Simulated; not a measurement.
# Relaxation around a Cd vacancy in KCdF₃

A Cd vacancy in KCdF₃, a crystal with space group Pnma: charge state −1, in a supercell of 39 atoms whose total spin moment was set to 1 μB. The atoms were relaxed with PBEsol.

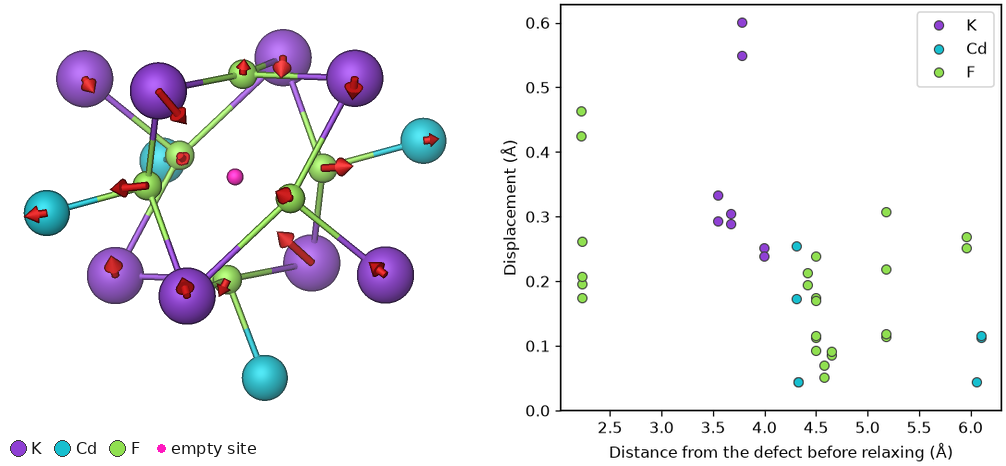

Left: the surroundings of the defect before relaxing, with arrows 2 times as long as the displacements. Right: how far each atom moves.

The nearest neighbours of the empty site are six F. Their distance from it grows from 2.22 to 2.37 Å on average. They don't all do so alike: afterwards they lie between 2.29 and 2.47 Å away. Most of their motion is sideways. The largest displacement is 0.60 Å; beyond 4.3 Å, half the shortest distance between a defect and its periodic image, no atom moves by more than 0.31 Å.

Run time: 98 s on 4 threads of Arm Neoverse V2, shared host (relaxation of atoms, PBEsol, spin-polarised, K8Cd7F24, 39 atoms, charge -1, k-mesh 1×1×1, cutoff 420 eV).
